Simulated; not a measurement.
**A series of single points on BN**

System: BN (P4₂/mnm, 8 atoms in the cell).
Method: DFT PBEsol, scalar-relativistic, plane waves, PAW, PAW set soft_1, no spin polarisation.

The 7 runs differ only in the geometry, by a strain of the cell at fixed fractional positions. Against run 4, the strain is εzz = η. The structure derives from a Materials Project entry.

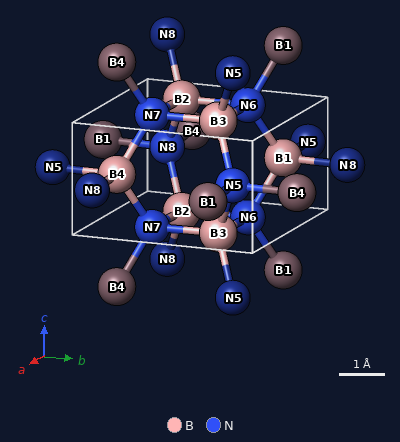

Figure 1. The structure of run 4 (ball-and-stick view of the cell of the calculation, seen slightly off an axis; neighbours outside the cell are drawn fainter; atoms are numbered from 1 in the order of the input). An atom can appear more than once, as a periodic image.

## Input of run 4
```yaml
crystal:
  lattice:
    - [4.3982250342, 0.0, 0.0]
    - [0.0, 4.3982250342, 0.0]
    - [0.0, 0.0, 2.6078296923]
  atoms:
    - { symbol: B, position: [0.1741337327, 0.8258662673, 0.5] }
    - { symbol: B, position: [0.3258662673, 0.3258662673, 0.0] }
    - { symbol: B, position: [0.6741337327, 0.6741337327, 0.0] }
    - { symbol: B, position: [0.8258662673, 0.1741337327, 0.5] }
    - { symbol: "N", position: [0.8123909516, 0.8123909516, 0.5] }
    - { symbol: "N", position: [0.3123909516, 0.6876090484, 0.0] }
    - { symbol: "N", position: [0.6876090484, 0.3123909516, 0.0] }
    - { symbol: "N", position: [0.1876090484, 0.1876090484, 0.5] }
basis:
  ecutwfc: 520.0
kpoints:
  mp_grid: { grid: [6, 6, 10] }
hamiltonian:
  xc: pbesol
  pseudopotentials: { kind: paw, paw: { folder: soft_1 } }
scf:
  occupations: { method: gaussian, width: 0.05 }
output:
  forces: true
  stress: true
  eigenvalues: true
```

Command:
```bash
dft run input.yaml --threads 2 --pin off --max-ram 4096MiB --backend cpu --events-out ev --progress --plain --runs-dir out
```

Run 6 differs from it as follows:
```diff
-    - [0.0, 0.0, 2.6078296923]
+    - [0.0, 0.0, 2.7474215493]
```

## Results, with one run withheld

```csv
run,strain parameter η (%),"free energy per atom, from the lowest run given (meV)",pressure (GPa),gap on the mesh (eV)
1,−13.3820,284.39,63.40,3.98
2,−10.7056,143.47,43.18,4.34
3,−8.0292,51.89,26.18,4.55
4,0.0000,0.00,−9.94,4.59
5,2.6764,37.49,−18.19,4.58
6,5.3528,?,?,?
7,8.0292,167.58,−30.59,4.05
```

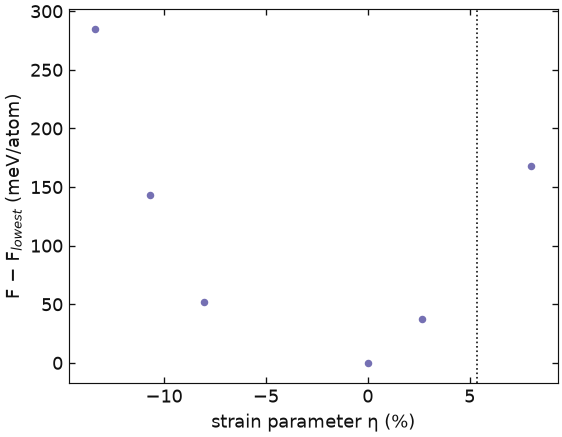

Figure 2. Free energy per atom of the runs given; the dotted line marks run 6.

What should run 6 give?

A cubic polynomial in the coordinate, fitted to the 6 runs given, misses them by at most 0.83 meV per atom. With x = η + 3.5685, it reads F = −13.775 − 3.7018 x + 2.2344 x² − 0.048984 x³ (meV per atom). At run 6 it gives 96.25 meV per atom, and the run itself gives 94.59. The fit has its minimum at η = −2.7162 %. The fit misses that run by 1.66 meV per atom. The gap on the mesh lies between 3.98 eV (run 1) and 4.59 eV (run 4); run 6 has 4.57 eV. These are gaps of this functional on this mesh, which can miss the band edges; they aren't the measured gap.

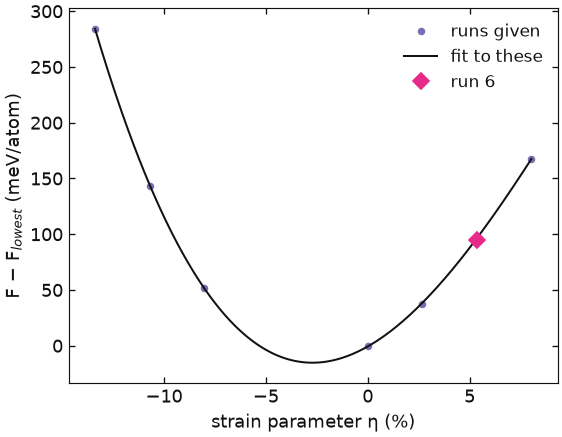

Figure 3. The fit and the withheld run.

## Output, shortened to warnings, some set-up lines, iterations and results (run 6)
```
Warning: [file] the record states the generating functional pbe (its physics header spells it `PBE`), which answers neither for hamiltonian.xc's functional nor for the pbesol family's — results may be inconsistent (PPs are generated against a specific XC)
Warning: [file] the record states the generating functional pbe (its physics header spells it `PBE`), which answers neither for hamiltonian.xc's functional nor for the pbesol family's — results may be inconsistent (PPs are generated against a specific XC)
Basis set: ecut = 520 eV, 1415 PW (Γ), exchange–correlation on 72×72×48 points (8 copies of the dense FFT grid, shifted against one another)
Symmetry: 16 space group operations
k-points: 60 of 360
Initial density: superposition of atomic densities (chi_scale 0.1, normalization cell, long waves kept (reshape's long-wave potential 0.00 eV rms))
[...]
SCF iter   1: F=—  HF=-2135.997444 eV  |F-HF|=—  |Δ(HF+E_count)|=         —  Δρ=1.25e-1  dr2=7.29e0  ethr=3.10e-3  ⟨swp⟩=5.3  Hψ=6446  notcnv=0
SCF iter   2: F=—  HF=-2133.853912 eV  |F-HF|=—  |Δ(HF+E_count)|=    2.14e0  Δρ=5.92e-2  dr2=1.02e0  ethr=3.10e-3  ⟨swp⟩=3.0  Hψ=3432  notcnv=0  defer=168
SCF iter   3: F=—  HF=-2133.624962 eV  |F-HF|=—  |Δ(HF+E_count)|=   2.29e-1  Δρ=2.11e-2  dr2=1.36e-1  ethr=3.10e-3  ⟨swp⟩=2.0  Hψ=2345  notcnv=0  defer=169
SCF iter   4: F=—  HF=-2133.610548 eV  |F-HF|=—  |Δ(HF+E_count)|=   1.44e-2  Δρ=9.14e-3  dr2=2.86e-2  ethr=4.24e-4  ⟨swp⟩=1.1  Hψ=1274  notcnv=0  defer=169
SCF iter   5: F=—  HF=-2133.606285 eV  |F-HF|=—  |Δ(HF+E_count)|=   4.26e-3  Δρ=1.84e-3  dr2=1.19e-3  ethr=8.93e-5  ⟨swp⟩=2.0  Hψ=2229  notcnv=0  defer=109
SCF iter   6: F=—  HF=-2133.606210 eV  |F-HF|=—  |Δ(HF+E_count)|=   7.49e-5  Δρ=2.28e-4  dr2=1.89e-5  ethr=3.73e-6  ⟨swp⟩=2.0  Hψ=2230  notcnv=0  defer=109
SCF iter   7: F=—  HF=-2133.606211 eV  |F-HF|=—  |Δ(HF+E_count)|=   1.06e-6  Δρ=1.28e-5  dr2=6.49e-8  ethr=3.13e-10  ⟨swp⟩=9.1  Hψ=8552  notcnv=0
SCF iter   8: F=-2133.606211 eV  HF=-2133.606211 eV  |F-HF|=1.86e-11  |Δ(HF+E_count)|=   3.50e-8  Δρ=4.20e-7  dr2=6.60e-11  ethr=2.03e-10  ⟨swp⟩=2.0  Hψ=4386  notcnv=0
SCF 1 converged in 8 iterations: F = -2133.606211 eV  dr2 = 6.60e-11
SCF converged after 8 iterations
Free energy (F): -2133.606211 eV
Harris-Foulkes:  -2133.606211 eV  (|F-HF|=1.86e-11)
Internal energy: -2133.606211 eV  (E = F + TS)
E sigma→0 (E₀):  -2133.606211 eV
Fermi energy:    11.841203 eV
--- Per-component energies (eV) ---
  E_band       = 59.480870
  E_kinetic    = 713.550100
  E_local      = -731.330064  (includes V_loc(G=0)·N_el)
  E_nonlocal   = 168.857151
  E_hartree    = 226.319652
  E_xc         = -364.653659
  E_vxc        = -452.343192  (∫ρ·V_xc dr)
  E_paw        = -793.277251  (= ΣΔE_a)
  E_vpaw       = -91.892157  (= ΣTr[D̂ρ^β])
  E_aug_tail   = -0.000152  (compensation charges beyond the density's cutoff)
  E_ewald      = -1353.243228
  E_core_change = 0.171239  (= ΣΔE_core)
  E_smearing   = -0.000000  (= −TS)
  E_closure    = -0.000000  (closes the sum)
  Σ components = -2133.606211   (vs F -2133.606211, Δ=0.00e0)
--- Forces (eV/Å), atoms counted from 1 ---
  atom   1  B      0.01051816    -0.01051816     0.00000000
  atom   2  B     -0.01051816    -0.01051816     0.00000000
  atom   3  B      0.01051816     0.01051816     0.00000000
  atom   4  B     -0.01051816     0.01051816     0.00000000
  atom   5  N     -0.26644794    -0.26644794     0.00000000
  atom   6  N     -0.26644794     0.26644794     0.00000000
  atom   7  N      0.26644794    -0.26644794     0.00000000
  atom   8  N      0.26644794     0.26644794     0.00000000
  max |Σ_I F_I| component: 1.67e-16 eV/Å
--- Stress (GPa, compression-positive) ---
       -6.357946       0.000000       0.000000
        0.000000      -6.357946       0.000000
        0.000000       0.000000     -62.296614
  P = ⅓ Tr σ = -25.0042 GPa (-250.042 kbar)
```

Warnings of the run: the PAW datasets were made with another functional.

Timing: 7 timed runs behind this (PBEsol single point; inputs of 8 atoms) needed 5.3 to 7 s of wall time each (median 5.9 s), on 2 threads of Arm Neoverse N1. The hosts were shared, and the program was a development build.
